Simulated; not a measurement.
**Al$_{12}$C: geometry relaxation (part 1 of 2)**

- system: Al$_{12}$C (slab, 13 atoms in the cell)
- method: DFT PBE, scalar-relativistic, plane waves, PAW, PAW set soft_1, no spin polarisation

The structure derives from an entry of the Crystallography Open Database. The input holds or restrains some coordinates. Forces given for the steps count only the free coordinates.

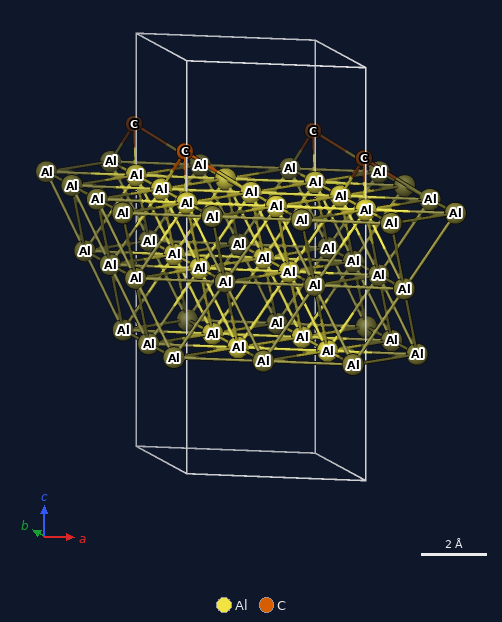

Figure 1. The structure as given in the input (ball-and-stick view of the cell of the calculation, with the vacuum cut short, seen slightly off an axis; neighbours outside the cell are drawn fainter). An atom can appear more than once, as a periodic image.

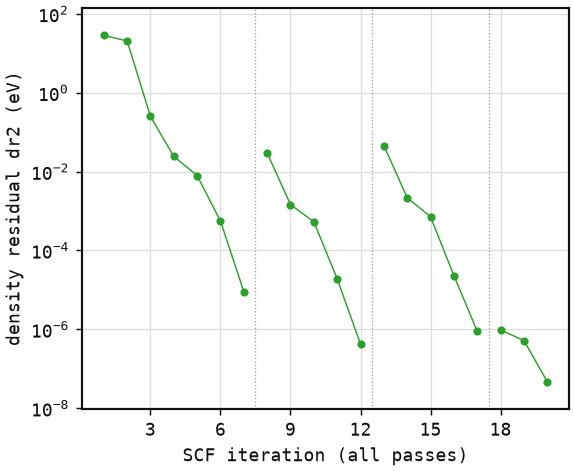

Figure 2. Convergence of the self-consistent field: density residual dr2 against the SCF iteration. The dotted lines part the SCF passes of the relaxation: geometry steps, rejected trials and re-solves on a re-selected basis. The passes take 7, 5, 5 and 3 iterations.

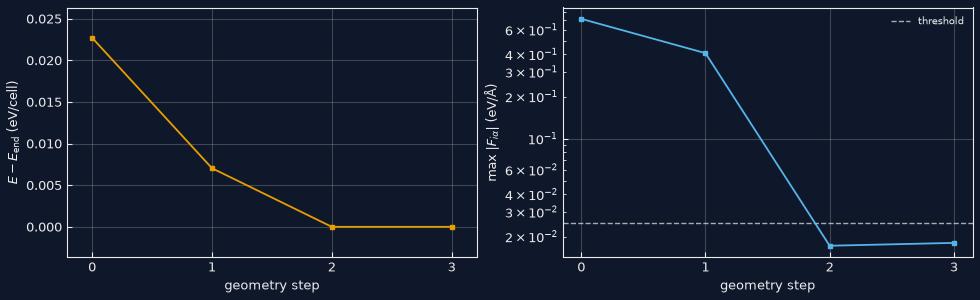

Figure 3. Progress of the restrained relaxation, step by step (the first geometry is step 0 here and step 1 in the log).

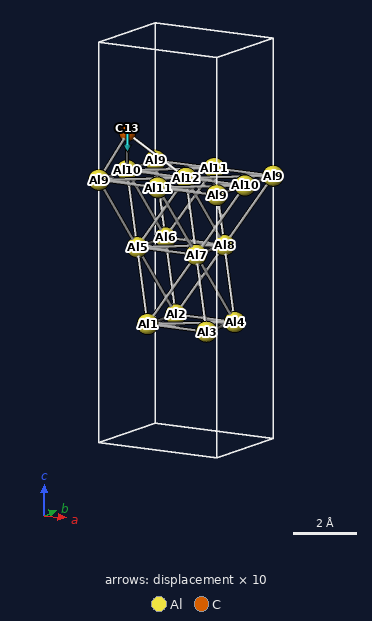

Figure 4. The starting structure with the displacements as teal arrows, magnified 10 times (ball-and-stick view of the cell of the calculation, with the vacuum cut short, seen slightly off an axis). The energy falls by 22.7 meV per cell of the calculation in 3 geometry steps. Largest force component: 0.72 eV/Å at the start, 0.018 eV/Å at the end. The atom that moves furthest is C13 (0.063 Å). Al stays in place. The cell doesn't change. Among the contacts that change: Al10–C13 1.839 → 1.793 Å, Al9–C13 2.177 → 2.139 Å, Al12–C13 2.470 → 2.436 Å. Among the angles that change: Al9–C13–Al10 90.3° → 92.8°. (Atoms are counted from 1 in the order of the input.)

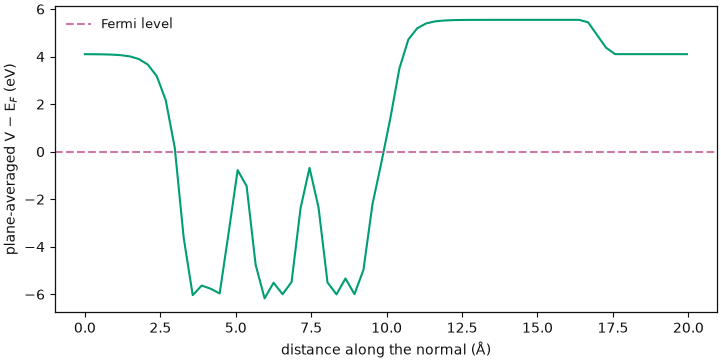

Figure 5. Plane average of the electrostatic potential energy of an electron across the cell, from the Fermi level. The vacuum level lies 5.55 eV above the Fermi level on the upper side and 4.10 eV on the lower.

The input that produced these results follows, with the program's output.

### Input
```yaml
crystal:
  lattice:
    - [5.7135165837, 0.0, 0.0]
    - [-2.8567582918, 4.9480505064, 0.0]
    - [0.0, 0.0, 20.1013782189]
  atoms:
    - { symbol: Al, position: [0.3333333333, 0.1666666667, 0.1989913307] }
    - { symbol: Al, position: [0.3333333333, 0.6666666667, 0.1989913307] }
    - { symbol: Al, position: [0.8333333333, 0.1666666667, 0.1989913307] }
    - { symbol: Al, position: [0.8333333333, 0.6666666667, 0.1989913307] }
    - { symbol: Al, position: [0.1666666667, 0.3333333333, 0.3134471524] }
    - { symbol: Al, position: [0.1666666667, 0.8333333333, 0.3134471524] }
    - { symbol: Al, position: [0.6666666667, 0.3333333333, 0.3134471524] }
    - { symbol: Al, position: [0.6666666667, 0.8333333333, 0.3134471524] }
    - { symbol: Al, position: [0.0, 0.0, 0.4278999243] }
    - { symbol: Al, position: [0.0, 0.5, 0.4278999243] }
    - { symbol: Al, position: [0.5, 0.0, 0.4278999243] }
    - { symbol: Al, position: [0.5, 0.5, 0.4278999243] }
    - { symbol: C, position: [0.0833333333, 0.3333333333, 0.4945257862] }
basis:
  ecutwfc: 420
kpoints:
  mp_grid: { grid: [6, 6, 1] }
hamiltonian:
  xc: pbe
  pseudopotentials: { kind: paw, paw: { folder: soft_1 } }
scf:
  occupations: { method: gaussian, width: 0.1 }
output:
  forces: true
  eigenvalues: true
relax:
  adjacent_minimum: "off"
  f_tol: 0.025
  max_steps: 16
  constraints:
    - { sites: [0, 1, 2, 3, 4, 5, 6, 7, 8, 9, 10, 11] }
    - { sites: [12], fix: xy }
efield:
  axis: 3
  dipole_correction: true
  ramp_width: 0.04
```

Command:
```bash
dft run input.yaml --threads 4 --pin off --max-ram 12288MiB --backend cpu --events-out ev --progress --plain --runs-dir out
```

### Log
```
Engine: dft, x86_64-unknown-linux-gnu
Pseudopotentials: kind: paw
Pseudopotential: Al, paw, valence charge 3, recommended cutoff 420 eV (normal), [file]
Pseudopotential: C, paw, valence charge 4, recommended cutoff 420 eV (normal), [file]
Functional definition: PBE
  parameter kappa = 0.804
  parameter beta = 0.06672455060314922
  exchange = pbe_x(kappa = kappa, mu = beta*pi^2/3)
  correlation = pbe_c(beta = beta)
Crystal: 13 atoms, lattice volume = 568.281 Å³
Basis set: ecut = 420 eV, 11155 PW (Γ), exchange–correlation on 80×80×270 points (8 copies of the dense FFT grid, shifted against one another)
Bands: 33, of which v1, the nominal top of the filled ones, is band 20 counted from 1 (19 counted from 0)
Symmetry: 1 space group operations
Space group: P1 (ITA 1), of the structure as read, at distance tolerance 8.3e-5 Å
k-points: 20 of 36 (time reversal used)
Non-local potential: Al, projectors of the file, l = 0: 2, l = 1: 2, l = 2: 1
Non-local potential: C, projectors of the file, l = 0: 2, l = 1: 2, l = 2: 1
PAW form: soft (Blöchl's): semilocal exchange-correlation on the pseudo side does not see the compensation charge
PAW one-centre angular grid: Al, 110 points (default); XC on 64 Gauss nodes
PAW one-centre angular grid: C, 110 points (default); XC on 64 Gauss nodes
Initial density: superposition of atomic densities (neutral atoms: chi_scale 0, normalization atom)
Initial wavefunctions: pseudopotential atomic-orbital guess
Functional: x = pbe(κ = 0.804, μ = 0.2195149727645171), c = pbe(β = 0.06672455060314922)
SCF iter   1: F=—  HF=-6699.083892 eV  |F-HF|=—  |Δ(HF+E_count)|=         —  Δρ=3.68e-2  dr2=2.83e1  ethr=3.10e-3  p=-0.000 e·Å  D=-4.18e-8 V/Å  ΔV_dip=0.00 eV  dr2_dipole=7.25e0  V_vac-E_F(+/−)=6.79/6.79 eV  ⟨swp⟩=8.9  Hψ=4257  notcnv=0  defer=2
efield: sawtooth ramp at fractional position 0.8268 (placed from the atoms, in the widest stretch of the axis that holds none; the zero of the levels goes with the place), width 0.0400; the density the first Hamiltonian is built on has a dipole p = -0.000 e·Å; the dipole correction subtracts the counter field D = -4.18e-8 V/Å, which shifts the + side's vacuum level by +0.00 eV against the − side's; the planar-averaged density in the ramp window peaks in size at 3.8e-8 e/Å³
preconditioner: auto → LDOS  [metal: Δε(μ)=0.033 eV  Ē_g=6.722 eV  σ=0.100 eV  W_gap=0.18  n_scr=52 (ndim 8)  ℏωp=9.9 eV  f_vac=0.487  D(μ)=5.13/eV (n_scr^D=14)  β→1.0]
SCF iter   2: F=—  HF=-6696.439604 eV  |F-HF|=—  |Δ(HF+E_count)|=    2.64e0  Δρ=2.93e-2  dr2=2.05e1  ethr=3.10e-3  p=-0.391 e·Å  D=-1.24e-1 V/Å  ΔV_dip=2.50 eV  dr2_dipole=7.59e0  V_vac-E_F(+/−)=5.87/3.37 eV  ⟨swp⟩=4.4  Hψ=1836  notcnv=0  defer=95
SCF iter   3: F=—  HF=-6695.155978 eV  |F-HF|=—  |Δ(HF+E_count)|=    1.28e0  Δρ=4.43e-3  dr2=2.49e-1  ethr=3.10e-3  p=-0.173 e·Å  D=-5.50e-2 V/Å  ΔV_dip=1.11 eV  dr2_dipole=7.10e-2  V_vac-E_F(+/−)=5.71/4.60 eV  ⟨swp⟩=3.3  Hψ=1340  notcnv=0  defer=101
SCF iter   4: F=—  HF=-6695.121834 eV  |F-HF|=—  |Δ(HF+E_count)|=   3.41e-2  Δρ=1.11e-3  dr2=2.41e-2  ethr=6.21e-4  p=-0.232 e·Å  D=-7.39e-2 V/Å  ΔV_dip=1.48 eV  dr2_dipole=1.65e-3  V_vac-E_F(+/−)=5.67/4.19 eV  ⟨swp⟩=3.0  Hψ=1279  notcnv=0  defer=100
SCF iter   5: F=—  HF=-6695.122515 eV  |F-HF|=—  |Δ(HF+E_count)|=   6.81e-4  Δρ=4.96e-4  dr2=7.86e-3  ethr=6.03e-5  p=-0.236 e·Å  D=-7.50e-2 V/Å  ΔV_dip=1.51 eV  dr2_dipole=2.14e-3  V_vac-E_F(+/−)=5.61/4.10 eV  ⟨swp⟩=2.7  Hψ=923  notcnv=0  defer=100
SCF iter   6: F=—  HF=-6695.122376 eV  |F-HF|=—  |Δ(HF+E_count)|=   1.39e-4  Δρ=1.79e-4  dr2=5.52e-4  ethr=1.97e-5  p=-0.236 e·Å  D=-7.53e-2 V/Å  ΔV_dip=1.51 eV  dr2_dipole=1.04e-4  V_vac-E_F(+/−)=5.60/4.09 eV  ⟨swp⟩=1.4  Hψ=724  notcnv=0  defer=100
SCF iter   7: F=-6695.122373 eV  HF=-6695.122373 eV  |F-HF|=4.43e-7  |Δ(HF+E_count)|=   2.76e-6  Δρ=2.60e-5  dr2=9.02e-6  ethr=3.91e-8  p=-0.235 e·Å  D=-7.50e-2 V/Å  ΔV_dip=1.51 eV  dr2_dipole=4.00e-9  V_vac-E_F(+/−)=5.60/4.09 eV  ⟨swp⟩=23.9  Hψ=5979  notcnv=0
SCF 1 converged in 7 iterations: F = -6695.122373 eV  dr2 = 9.02e-6
  greatest PAW one-centre occupation: 0.714 electrons in one spin orbital (limit 2), on the C atom at site 12 (counted from 0), in its partial waves of l = 0
relax step   1: F+E_penalty+E_count = -6695.12237341 eV  Δ(F+E_penalty+E_count) = +0.000e0 eV  max|allowed force component| = 7.190e-1 eV/Å  Δτ_max = 0.0000 Å  (7 SCF iters, dr2 threshold 1.56e-5 eV, accepted)
Initial density: handed on by an earlier stage of this run
Initial wavefunctions: those handed on with the density
iter 1 solved again at ethr=7.25e-5 eV; its pass at ethr=3.10e-3 eV (dr2=2.90e-2 eV) is discarded
SCF iter   1: F=—  HF=-6695.141347 eV  |F-HF|=—  |Δ(HF+E_count)|=         —  Δρ=1.30e-3  dr2=2.93e-2  ethr=7.25e-5  p=-0.235 e·Å  D=-7.50e-2 V/Å  ΔV_dip=1.51 eV  dr2_dipole=4.89e-3  V_vac-E_F(+/−)=5.61/4.10 eV  ⟨swp⟩=1.0  Hψ=1829  notcnv=0  defer=75
efield: sawtooth ramp at fractional position 0.8268 (handed on by an earlier solve), width 0.0400; the density the first Hamiltonian is built on has a dipole p = -0.235 e·Å; the dipole correction subtracts the counter field D = -7.50e-2 V/Å, which shifts the + side's vacuum level by +1.51 eV against the − side's; the planar-averaged density in the ramp window peaks in size at 6.3e-7 e/Å³
preconditioner: auto → LDOS  [metal: Δε(μ)=0.017 eV  Ē_g=6.366 eV  σ=0.100 eV  W_gap=0.10  n_scr=52 (ndim 8)  ℏωp=9.9 eV  f_vac=0.513  D(μ)=6.20/eV (n_scr^D=26)  β→1.0]
SCF iter   2: F=—  HF=-6695.138214 eV  |F-HF|=—  |Δ(HF+E_count)|=   3.13e-3  Δρ=4.81e-4  dr2=1.45e-3  ethr=7.25e-5  p=-0.232 e·Å  D=-7.38e-2 V/Å  ΔV_dip=1.48 eV  dr2_dipole=9.93e-5  V_vac-E_F(+/−)=5.58/4.10 eV  ⟨swp⟩=2.2  Hψ=869  notcnv=0  defer=75
SCF iter   3: F=—  HF=-6695.138143 eV  |F-HF|=—  |Δ(HF+E_count)|=   7.09e-5  Δρ=2.08e-4  dr2=5.31e-4  ethr=3.63e-6  p=-0.232 e·Å  D=-7.40e-2 V/Å  ΔV_dip=1.49 eV  dr2_dipole=1.46e-5  V_vac-E_F(+/−)=5.58/4.09 eV  ⟨swp⟩=2.5  Hψ=1121  notcnv=0  defer=75
SCF iter   4: F=—  HF=-6695.138039 eV  |F-HF|=—  |Δ(HF+E_count)|=   1.04e-4  Δρ=4.21e-5  dr2=1.90e-5  ethr=1.33e-6  p=-0.231 e·Å  D=-7.37e-2 V/Å  ΔV_dip=1.48 eV  dr2_dipole=3.11e-6  V_vac-E_F(+/−)=5.58/4.09 eV  ⟨swp⟩=2.0  Hψ=921  notcnv=0  defer=75
SCF iter   5: F=-6695.138045 eV  HF=-6695.138045 eV  |F-HF|=6.68e-7  |Δ(HF+E_count)|=   5.85e-6  Δρ=9.10e-6  dr2=4.17e-7  ethr=4.76e-8  p=-0.231 e·Å  D=-7.37e-2 V/Å  ΔV_dip=1.48 eV  dr2_dipole=1.62e-8  V_vac-E_F(+/−)=5.58/4.09 eV  ⟨swp⟩=14.2  Hψ=3778  notcnv=0
SCF 2 converged in 5 iterations: F = -6695.138045 eV  dr2 = 4.17e-7
  greatest PAW one-centre occupation: 0.713 electrons in one spin orbital (limit 2), on the C atom at site 12 (counted from 0), in its partial waves of l = 0
relax step   2: F+E_penalty+E_count = -6695.13804547 eV  Δ(F+E_penalty+E_count) = -1.567e-2 eV  max|allowed force component| = 4.088e-1 eV/Å  Δτ_max = 0.0277 Å  (5 SCF iters, dr2 threshold 3.23e-5 eV, accepted)
```

Cost: the PBE relaxation behind this (13 atoms in its input) took 37 s of wall time on 4 threads of Intel Xeon Platinum 8175M (Skylake/Cascade Lake), with a peak memory of 1.1 GiB. The host was shared, and the program was a development build.
